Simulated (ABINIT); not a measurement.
Two runs on MgTe (F-43m).

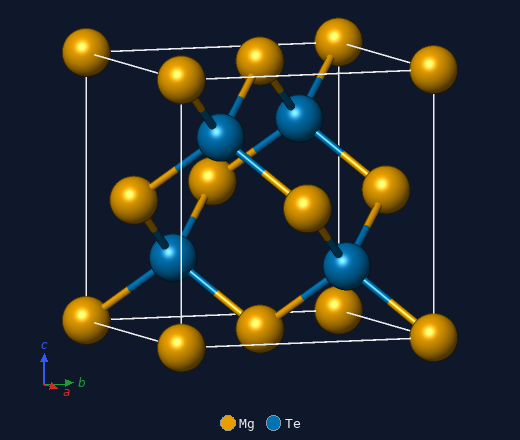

The structure (magnesium orange, tellurium blue). Bonds to atoms that aren't drawn are left out. Some periodic images of atoms are drawn too.

```
Mg Te
1.0
     0.00000    3.23200    3.23200
     3.23200    0.00000    3.23200
     3.23200    3.23200    0.00000
Mg Te
1 1
Direct
  0.00000 0.00000 0.00000
  0.75000 0.75000 0.75000
```

The cell and positions are those that the Materials Project relaxed with its own functionals (PBE, PBE+U or r2SCAN), kept fixed. Spin-orbit coupling is left out unless a run names it.

The first (ABINIT, G0W0 on LDA, norm-conserving files, 4×4×4 mesh, 61 bands, screening to 106.1 eV, Godby-Needs plasmon pole) moved the gap on the mesh from 2.18 eV to 3.40 eV.

Q: What gap does the second give (ABINIT, evGW on LDA, norm-conserving files, 4×4×4 mesh, 61 bands, screening to 106.1 eV, Godby-Needs plasmon pole, carried to self-consistency)?

3.85 eV, that is +0.45 eV from the first. Updating W too weakens the screening and widens the gap further.

In the updated screening the q = 0 part is built from Kohn-Sham bands under a rigid shift, the other q from the quasiparticle levels.

The many-body steps are scalar-relativistic: spin-orbit coupling is not in them.

Wall times in the study that this comes from, which may hold more runs than are used here (ABINIT, LDA, MgTe, 2 atoms, cutoff 39 Ha), all on 8 MPI ranks of Arm Neoverse V1, shared host:

| run | k-mesh | bands | screening cutoff | frequencies | runs | wall time |
| --- | --- | --- | --- | --- | --- | --- |
| SCF | 6×6×6 | – | – | – | 1 | 12 s |
| states at fixed density | 4×4×4 | 67 | – | – | 1 | 9.5 s |
| screening | 4×4×4 | 61 | 3.9 Ha | plasmon pole | 1 | 12 s |
| G0W0 self-energy | 4×4×4 | 61 | 3.9 Ha | plasmon pole | 1 | 3.6 s |
| screening, one cycle | 4×4×4 | 61 | 3.9 Ha | plasmon pole | 6 | 3.9 to 10 s each |
| evGW self-energy, one cycle | 4×4×4 | 61 | 3.9 Ha | plasmon pole | 3 | 31 s each |

Each time is that of one step. Some steps read the files of earlier runs, which need not all be listed here.

[Paths, hosts, dates, memory and timing lines, banners, echoed tables and standing remarks are left out of the program output.]

[Logs are printed without paths, hosts, clocks, repeated set-up lines and the standing remarks that a program may print on its own settings, such as how far it seeks lower states.]

[Runs of the session that timed out or met a known fault of the program may be left out.]

[Hosts, paths, dates, database ids (printed as entryN), source tags and the programs' standing remarks are cut or masked in the printed files.]

[G0W0 gaps are taken among the corrected bands and points alone; a level outside them can change the order at an edge.]

[Where the unnamed code stands beside ABINIT at settings called matched, ABINIT's density can come from a denser mesh and the files from another edition; pairs whose starting gaps differed by over 0.03 eV were left out, so agreement reads better than it is.]
